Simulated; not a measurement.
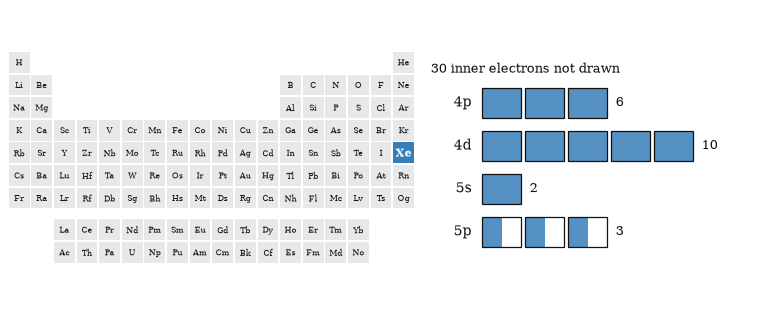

Figure 1. Left, the place of xenon in the periodic table; right, the outer shells as the input fills them: a box for each of the 2l + 1 orbitals, shaded by the share of the shell that is filled, with the electron count at the right.

# Atomic calculation, with input and output: Xe³⁺

Xe³⁺ (Z = 54, 51 electrons) in the configuration [Kr] 4d10 5s2 5p3 (high spin). Computed at this level: scalar-relativistic Kohn-Sham, PBE, spin-polarised, spherical densities, finite nucleus (the in-house radial solver).

## The input
```
Z 54
configuration [Kr] 4d10 5s2 5p3
relativity scalar-relativistic
functional pbe,pbe
spin polarised
nucleus finite rms 4.7859 fm
c 137.035999084
```

Energies in input and log are in hartree, lengths in bohr (the nuclear radius in fm).

Hardware: 1 thread of Arm Neoverse V2, 108 GiB of memory available, shared host.

Launched within a batch (the task file carries these settings):
```bash
python <driver script> task.json out
```

## Output
```
1s      1   1.0000       -1264.35104869
2s      1   1.0000        -197.82888054
2p      1   3.0000        -177.64677249
3s      1   1.0000         -41.45419909
3p      1   3.0000         -34.93499890
3d      1   5.0000         -25.26600267
4s      1   1.0000          -8.49332312
4p      1   3.0000          -6.42774541
4d      1   5.0000          -3.41597258
5s      1   1.0000          -1.88657975
5p      1   3.0000          -1.39931707
1s      2   1.0000       -1264.34575331
2s      2   1.0000        -197.82644719
2p      2   3.0000        -177.64237527
3s      2   1.0000         -41.44968217
3p      2   3.0000         -34.92981973
3d      2   5.0000         -25.26104564
4s      2   1.0000          -8.48238774
4p      2   3.0000          -6.41621876
4d      2   5.0000          -3.39830364
5s      2   1.0000          -1.78540128
5p      2   0.0000          -1.29386215
Etot -7444.690285292395
Ekin 7828.52572008489
Encl -17956.22947313628
Eh 2868.6007468769394
Exc -185.58727911794284
err 6.673157054977309e-09
it 14
```

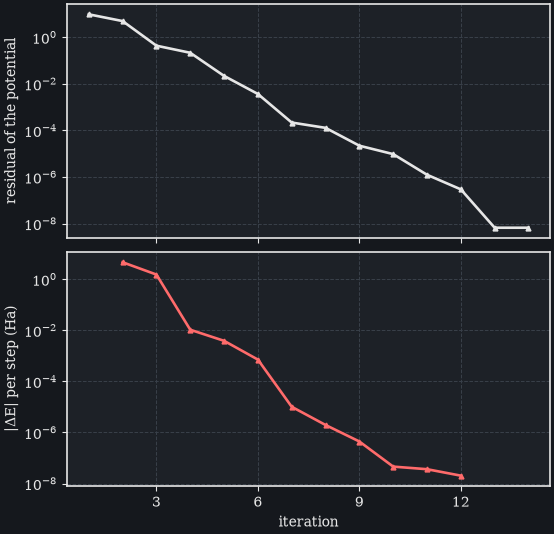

Figure 2. Convergence: residual of the potential and change of the energy from step to step (the smallest changes aren't drawn) against the iteration. The residual falls almost steadily, with no more than small rises or pauses. It goes from 9.6 to 6.7×10⁻⁹ in 14 steps.

## Orbitals

```tsv
orbital	occupation	energy (eV)	⟨r⟩ (bohr)	outer maximum (bohr)
1s up	1	−34404.7	0.02666	0.0172
1s down	1	−34404.6	0.02666	0.0172
2s up	1	−5383.2	0.1146	0.0970
2s down	1	−5383.1	0.1146	0.0970
2p up	3	−4834.0	0.1003	0.0778
2p down	3	−4833.9	0.1003	0.0778
3s up	1	−1128.0	0.3064	0.279
3s down	1	−1127.9	0.3064	0.279
3p up	3	−950.630	0.3044	0.273
3p down	3	−950.489	0.3044	0.273
3d up	5	−687.523	0.2809	0.226
3d down	5	−687.388	0.2809	0.226
4s up	1	−231.115	0.7164	0.661
4s down	1	−230.818	0.7163	0.661
4p up	3	−174.908	0.7644	0.693
4p down	3	−174.594	0.7637	0.693
4d up	5	−92.953	0.8747	0.748
4d down	5	−92.473	0.8698	0.747
5s up	1	−51.336	1.749	1.59
5s down	1	−48.583	1.741	1.57
5p up	3	−38.077	2.001	1.80
5p down	0	−35.208	2.015	1.79
```

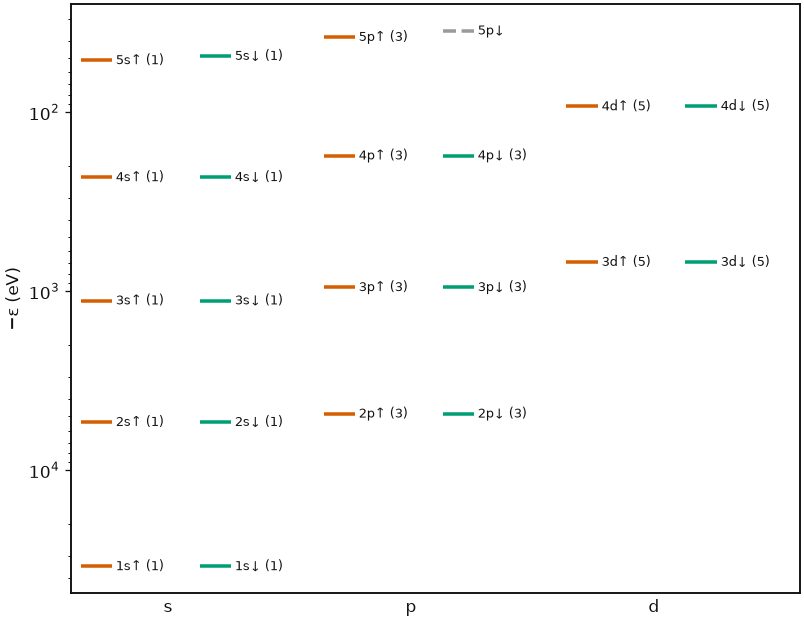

Figure 3. The occupied levels and a few empty ones, on a logarithmic scale of binding energy, are drawn (occupations in brackets, up spins at the left of each column and down spins at the right, empty levels dashed). The highest occupied level is 5p up at −38.1 eV. The highest 7 occupied levels, from the top down, are 5p up (−38.1 eV), 5s down (−48.6 eV), 5s up (−51.3 eV), 4d down (−92.5 eV), 4d up (−93.0 eV), 4p down (−174.6 eV), 4p up (−174.9 eV). The lowest empty level drawn is 5p down at −35.2 eV. The largest exchange splitting (down less up) among the shells drawn in both spins is that of 5p, 2.87 eV. The measured ionisation energy (NIST) is 42.2 eV; minus the highest level, 38.1 eV, lies 9.8 % below it.

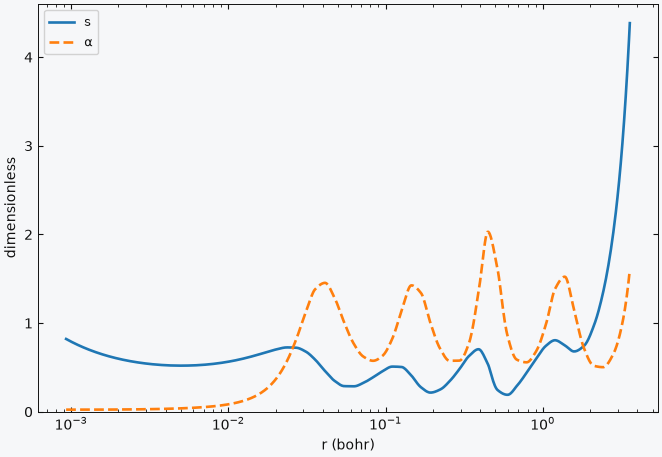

Figure 4. The reduced density gradient s and the kinetic indicator α = (τ − τW)/τunif, the ingredients of GGAs and meta-GGAs. s starts near 0.82 at the inner end, has maxima between the shells at r = 0.024 bohr (0.73), 0.11 bohr (0.51), 0.39 bohr (0.71) and 1.2 bohr (0.81), and grows in the tail, to 4.4 at 3.6 bohr. α peaks at r = 0.041 bohr (1.5), 0.15 bohr (1.4), 0.45 bohr (2.0) and 1.4 bohr (1.5), where shells overlap, and is small where one s orbital dominates. In the tail α rises again, to 1.6 at the end, as it does where the highest occupied level has l > 0.

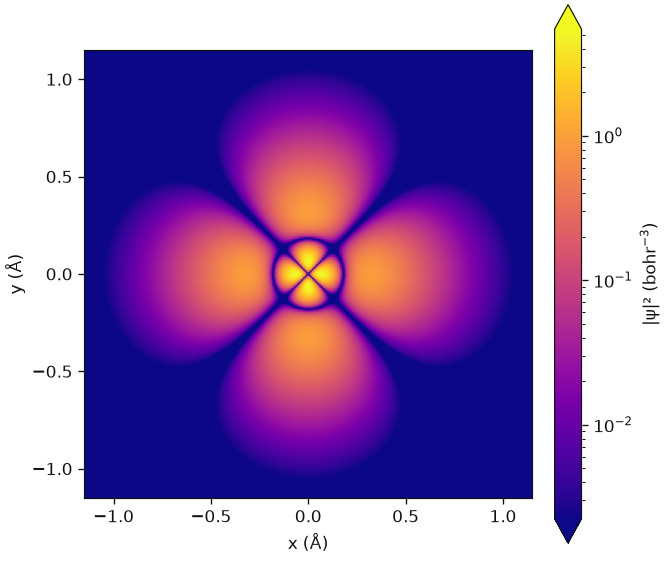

Figure 5. The 4d(x²−y²) orbital of up spin. In the xy plane through the nucleus, the colour gives |ψ|² on a logarithmic scale. (1 bohr = 0.529 Å.) The radial function comes from the spherical calculation and is multiplied by a real spherical harmonic; the overall sign is chosen so that the largest lobe of P(r) is positive; at the scalar-relativistic level it is the large component. It has two nodal planes at 45° to x and y and 1 radial node, at r = 0.343 bohr. The outermost maximum of P² lies at 0.748 bohr, ⟨r⟩ = 0.875 bohr, 90 % of the charge lies within 1.33 bohr, and the eigenvalue is −93.0 eV, with 5 electrons in the shell for this spin.

## Summary

| quantity | value |
| --- | --- |
| outcome | converged |
| total energy | −7444.6903 hartree |
| kinetic energy | 7828.5257 hartree |
| electron–nucleus energy | −17956.2295 hartree |
| Hartree energy | 2868.6007 hartree |
| exchange–correlation energy | −185.587279 hartree |
| radius at density 0.001 e/bohr³ | 3.63 bohr |
| SCF iterations | 14 |

Timing: the run behind this took 0.19 s of wall time on one thread of Arm Neoverse V2. The machine was shared with other jobs.
